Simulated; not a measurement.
## Rh (fcc): relaxation for a chemical potential

Aim: the relaxed structure and energy per atom of Rh (fcc), a reference for formation energies.

Calculated with an electronic-structure code; plane-wave PAW DFT, PBEsol; relaxation of a reference phase for chemical potentials; PAW set soft_1.

The experiments to compare with:

“Strong-coupling superconductivity of SrIr2 and SrRh2: Phonon engineering of metallic Ir and Rh” (2021, arxiv:2108.03692) quotes from earlier work for Rh, fcc (bulk crystal): lattice constant a (experimental lattice constant, quoted) 3.803 Å.

## (1) Starting point

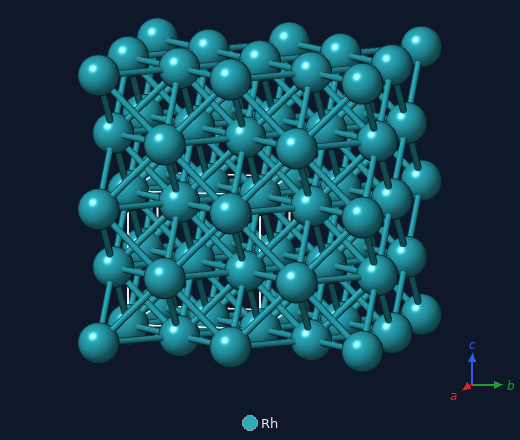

Start, viewed slightly off an axis; rhodium blue. 2×2×2 cells are drawn. This picture shows the conventional cell, with its axes. Some periodic images of atoms are drawn too.

## (2) Reference phase

Lattice and positions are set free, within the symmetry that the program keeps.

Contents of Rh.pbesol/input.yaml:

```yaml
crystal:
  lattice:
    - [0.0, 1.90155, 1.90155]
    - [1.90155, 0.0, 1.90155]
    - [1.90155, 1.90155, 0.0]
  atoms:
    - { symbol: Rh, position: [0.0, 0.0, 0.0] }
basis:
  ecutwfc: 420
  xc_grid: 2
hamiltonian:
  xc: pbesol
  pseudopotentials: { kind: paw, paw: { folder: soft_1 }, xc_functional: pbe }
kpoints:
  mp_grid: { grid: [17, 17, 17] }
scf:
  occupations: { method: fermi_dirac, width: 0.05 }
  max_iter: 150
output:
  forces: true
  stress: true
relax:
  f_tol: 0.01
  max_steps: 60
  cell: {}
checkpoint:
  write: "../Rh.pbesol.run"
  compress: false
  write_wavefunctions: false
  write_every: 100000
```

Command:

```sh
> dft run input.yaml --threads 4 --pin off --max-ram 13189MiB --backend cpu --events-out ev --progress --plain --runs-dir out
```

Numbers of over 12 decimals in the logs are rounded to 6 here.

What it wrote:

```text
[... repeated set-up lines and file paths are left out, and long positions are rounded to six places ...]
Engine: dft, aarch64-unknown-linux-gnu
Pseudopotentials: kind: paw
Pseudopotential: Rh, paw, valence charge 17, recommended cutoff 420 eV (normal), soft_1/Rh.paw
Functional definition: PBEsol
  exchange = pbesol_x
  correlation = pbesol_c
Crystal: 1 atoms, lattice volume = 13.752 Å³
Basis set: ecut = 420 eV, 283 PW (Γ), exchange–correlation on 36×36×36 points (8 copies of the dense FFT grid, shifted against one another)
Bands: 13, of which v1, the nominal top of the filled ones, is band 9 counted from 1 (8 counted from 0)
Symmetry: 48 space group operations
Space group: Fm-3m (ITA 225), of the structure as read, at distance tolerance 2.4e-5 Å
k-points: 165 of 4913
Non-local potential: Rh, projectors of the file, l = 0: 3, l = 1: 2, l = 2: 2, l = 3: 1
PAW form: soft (Blöchl's): semilocal exchange-correlation on the pseudo side does not see the compensation charge
PAW frozen core: Rh, regenerated for the run's functional, and the local potential with it (the file was generated under x = pbe(κ = 0.804, μ = 0.219515), c = pbe(β = 0.066725))
PAW one-centre angular grid: Rh, 590 points (default); XC on 64 Gauss nodes
Initial density: superposition of atomic densities (chi_scale 0.1, normalization cell)
Initial wavefunctions: pseudopotential atomic-orbital guess
Functional: x = pbesol(κ = 0.804, μ = 0.123457), c = pbesol(β = 0.046)
SCF iter   1: F=—  HF=-6339.389705 eV  |F-HF|=—  |Δ(HF+E_count)|=         —  Δρ=1.22e-1  dr2=1.90e0  ethr=3.10e-3  ⟨swp⟩=5.3  Hψ=11641  notcnv=0
preconditioner: auto → none  [metal: Δε(μ)=0.002 eV  Ē_g=13.726 eV  σ=0.050 eV  W_gap=0.01  n_scr=0 (ndim 8)  ℏωp=30.0 eV  f_vac=0.000  D(μ)=1.05/eV (n_scr^D=14)]
SCF iter   2: F=—  HF=-6338.853887 eV  |F-HF|=—  |Δ(HF+E_count)|=   5.36e-1  Δρ=4.75e-2  dr2=1.82e-1  ethr=3.10e-3  ⟨swp⟩=2.0  Hψ=5447  notcnv=0
SCF iter   3: F=—  HF=-6338.794890 eV  |F-HF|=—  |Δ(HF+E_count)|=   5.90e-2  Δρ=1.50e-2  dr2=9.01e-3  ethr=1.07e-3  ⟨swp⟩=2.6  Hψ=4344  notcnv=0
SCF iter   4: F=—  HF=-6338.792945 eV  |F-HF|=—  |Δ(HF+E_count)|=   1.94e-3  Δρ=9.59e-4  dr2=6.53e-5  ethr=5.30e-5  ⟨swp⟩=1.1  Hψ=2281  notcnv=0
SCF iter   5: F=—  HF=-6338.792950 eV  |F-HF|=—  |Δ(HF+E_count)|=   4.99e-6  Δρ=1.04e-4  dr2=4.48e-7  ethr=3.84e-7  ⟨swp⟩=2.1  Hψ=3539  notcnv=0
SCF iter   6: F=-6338.792950 eV  HF=-6338.792950 eV  |F-HF|=2.41e-9  |Δ(HF+E_count)|=   5.64e-8  Δρ=8.83e-6  dr2=4.48e-9  ethr=5.88e-10  ⟨swp⟩=4.0  Hψ=6877  notcnv=0
SCF 1 converged in 6 iterations: F = -6338.792950 eV  dr2 = 4.48e-9
  greatest PAW one-centre occupation: 0.999 electrons in one spin orbital (limit 2), on the Rh atom at site 0 (counted from 0), in its partial waves of l = 0
relax step   1: F+E_penalty+E_count = -6338.79295034 eV  Δ(F+E_penalty+E_count) = +0.000e0 eV  max|allowed force component| = 0.000e0 eV/Å  Δτ_max = 0.0000 Å  P = -5.115 GPa  Ω = 13.752 Å³  (6 SCF iters, dr2 threshold 1.00e-7 eV, accepted)
[... the SCF cycles and remarks between the steps are left out from here to the last step ...]
relax step   2: F+E_penalty+E_count = -6338.79417800 eV  Δ(F+E_penalty+E_count) = -1.228e-3 eV  max|allowed force component| = 0.000e0 eV/Å  Δτ_max = 0.0000 Å  P = +4.787 GPa  Ω = 13.295 Å³  energy of the carried Pulay correction = +2.768e-4 eV  (6 SCF iters, dr2 threshold 1.00e-7 eV, accepted)
relax step   3: F+E_penalty+E_count = -6338.79711156 eV  Δ(F+E_penalty+E_count) = -2.934e-3 eV  max|allowed force component| = 0.000e0 eV/Å  Δτ_max = 0.0000 Å  P = -0.172 GPa  Ω = 13.512 Å³  energy of the carried Pulay correction = +1.441e-4 eV  (5 SCF iters, dr2 threshold 1.00e-7 eV, accepted)
relax step   4: F+E_penalty+E_count = -6338.79712041 eV  Δ(F+E_penalty+E_count) = -8.847e-6 eV  max|allowed force component| = 0.000e0 eV/Å  Δτ_max = 0.0000 Å  P = -0.005 GPa  Ω = 13.504 Å³  energy of the carried Pulay correction = +1.488e-4 eV  (2 SCF iters, dr2 threshold 7.43e-8 eV, accepted)
Initial wavefunctions: pseudopotential atomic-orbital guess (no wavefunctions were taken with the density)
iter 1 solved again at ethr=2.25e-8 eV; its pass at ethr=3.10e-3 eV (dr2=3.82e-6 eV) is discarded
SCF iter   1: F=—  HF=-6338.796960 eV  |F-HF|=—  |Δ(HF+E_count)|=         —  Δρ=4.83e-5  dr2=8.57e-8  ethr=2.25e-8  ⟨swp⟩=3.0  Hψ=17518  notcnv=0
SCF iter   2: F=—  HF=-6338.796963 eV  |F-HF|=—  |Δ(HF+E_count)|=   3.28e-6  Δρ=2.03e-5  dr2=1.41e-8  ethr=5.04e-10  ⟨swp⟩=2.2  Hψ=3301  notcnv=0
SCF iter   3: F=—  HF=-6338.796963 eV  |F-HF|=—  |Δ(HF+E_count)|=   2.22e-9  Δρ=9.86e-6  dr2=2.14e-9  ethr=8.31e-11  ⟨swp⟩=2.3  Hψ=2737  notcnv=0
SCF iter   4: F=—  HF=-6338.796963 eV  |F-HF|=—  |Δ(HF+E_count)|=   1.62e-9  Δρ=9.06e-7  dr2=1.82e-11  ethr=1.26e-11  ⟨swp⟩=2.6  Hψ=3524  notcnv=0
SCF iter   5: F=-6338.796963 eV  HF=-6338.796963 eV  |F-HF|=1.82e-12  |Δ(HF+E_count)|=  4.09e-11  Δρ=2.90e-8  dr2=2.64e-14  ethr=1.00e-12  ⟨swp⟩=4.4  Hψ=7194  notcnv=0
SCF 5 converged in 5 iterations: F = -6338.796963 eV  dr2 = 2.64e-14
relax step   5: F+E_penalty+E_count = -6338.79696315 eV  Δ(F+E_penalty+E_count) = +1.573e-4 eV  max|allowed force component| = 0.000e0 eV/Å  Δτ_max = 0.0000 Å  P = -0.000 GPa  Ω = 13.504 Å³  stress off target by 3.12e-4 GPa  SCF on the basis re-selected at this cell (its energy is not comparable with the rows above)  (5 SCF iters)
basis re-selected at this cell: Δ(F+E_penalty+E_count) = +1.573e-4 eV, ΔP = +0.004 GPa vs the last step (what re-selecting the basis moved, of the pressure what is left beyond the Pulay correction that the steps carried, after the strain that the cell walked [...]
SCF converged after 5 iterations
Free energy (F): -6338.796963 eV
Harris-Foulkes:  -6338.796963 eV  (|F-HF|=1.82e-12)
Internal energy: -6338.788477 eV  (E = F + TS)
E sigma→0 (E₀):  -6338.792720 eV
Entropy (-TS):   -0.008486 eV (-8.486 meV/atom)
Fermi energy:    22.789443 eV
--- Per-component energies (eV) ---
  E_band       = -79.480794
  E_kinetic    = 537.883612
  E_local      = -1449.726954  (includes V_loc(G=0)·N_el)
  E_nonlocal   = 300.085000
  E_hartree    = 537.562094
  E_xc         = -200.973099
  E_vxc        = -253.121905  (∫ρ·V_xc dr)
  E_paw        = -3540.221424  (= ΣΔE_a)
  E_vpaw       = -289.724780  (= ΣTr[D̂ρ^β])
  E_aug_tail   = 0.000047  (compensation charges beyond the density's cutoff)
  E_ewald      = -2523.673954
  E_core_change = 0.276201  (= ΣΔE_core)
  E_smearing   = -0.008486  (= −TS)
  E_closure    = 0.000000  (closes the sum)
  Σ components = -6338.796963   (vs F -6338.796963, Δ=0.00e0)
--- Forces (eV/Å), atoms counted from 1 ---
  atom   1  Rh     0.00000000     0.00000000     0.00000000
  max |Σ_I F_I| component: 3.08e-32 eV/Å
--- Stress (GPa, compression-positive) ---
       -0.000312      -0.000000      -0.000000
       -0.000000      -0.000312      -0.000000
       -0.000000       0.000000      -0.000312
  P = ⅓ Tr σ = -0.0003 GPa (-0.003 kbar)
--- Relaxed structure (4 steps of the walk, 4 accepted, 1 SCFs on fresh bases) ---
  F+E_penalty+E_count = -6338.79696315 eV   max|allowed force component| = 0.000e0 eV/Å   (the final SCF, on the basis selected at the relaxed cell)
  cell:  # Å, volume = 13.5045 Å³
    - [0, 1.890091, 1.890091]
    - [1.890091, 0, 1.890091]
    - [1.890091, 1.890091, 0]
  atoms:
    - { symbol: Rh, position: [0.0, 0.0, 0.0] }
```

Run time: 2.8 s. Hardware: 4 threads of Arm Neoverse V1, shared host; peak memory 0.3 GiB; 8.1 s of CPU time.

The steps of the relaxation:

```csv
step,energy less that of the first step (eV),largest force component (eV/Å),pressure (GPa),volume (Å³)
1,0.0000,0.0000,-5.11,13.75
2,-0.0012,0.0000,4.79,13.30
3,-0.0042,0.0000,-0.17,13.51
4,-0.0042,0.0000,0.00,13.50
5*,-0.0040,0.0000,0.00,13.50
```

Relaxation steps marked * repeat the geometry before them on a plane-wave basis chosen anew for their cell, so energy and pressure can jump there.

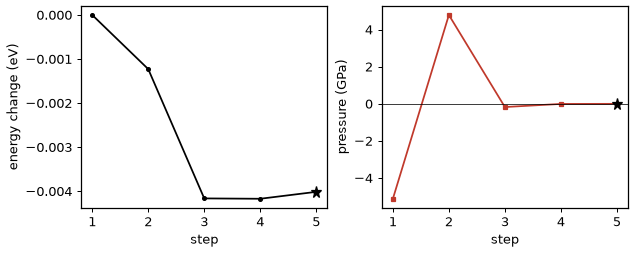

Energy and pressure along the relaxation. Stars mark steps on a basis chosen anew.

```csv
"conventional cell, symmetrised",before,after,change
a (Å),3.803,3.780,-0.6 %
b (Å),3.803,3.780,-0.6 %
c (Å),3.803,3.780,-0.6 %
volume (Å³/atom),13.75,13.50,-1.8 %
```

The relaxed structure:

```cif
data_structure
_symmetry_space_group_name_H-M 'P 1'
_symmetry_Int_Tables_number 1
_cell_length_a 2.6730
_cell_length_b 2.6730
_cell_length_c 2.6730
_cell_angle_alpha 60.000
_cell_angle_beta 60.000
_cell_angle_gamma 60.000
_cell_volume 13.50
loop_
_atom_site_label
_atom_site_type_symbol
_atom_site_fract_x
_atom_site_fract_y
_atom_site_fract_z
_atom_site_occupancy
Rh1 Rh 0.00000 0.00000 0.00000 1
```

This step gave:

- energy per atom on the program's zero: -6338.7927 eV

The relaxation ends with a pressure of 0.00 GPa.

## (3) Summary of results

- volume per atom, start and end: 13.75 and 13.50 Å³
- cell vectors at the end, lengths: 2.673, 2.673, 2.673 Å

What this shows: The cell shrank by 1.8 % in volume. The energy per atom is on the program's own zero and has a meaning only in differences between runs alike.

Comparison with the measured values:

```
              quantity  measured          PBEsol
lattice constant a (Å)     3.803  3.780 (-0.6 %)
```

Measured values from arxiv:2108.03692 (2021).

Verdict: The lattice constant a is off by -0.6 %: good agreement. The grades are ours: good and fair within 0.7 and 1.5 % for the lattice constant a. For lattice constants the calculation has a static lattice, without zero-point motion or thermal expansion.

[Logs are printed without paths, hosts, clocks, repeated set-up lines and the standing remarks that a program may print on its own settings, such as how far it seeks lower states.]

[Elemental Th, Pa, Ac and Ra were run at their measured lattice, without relaxation.]

[Hosts, paths, dates, database ids (printed as entryN), source tags and the programs' standing remarks are cut or masked in the printed files.]
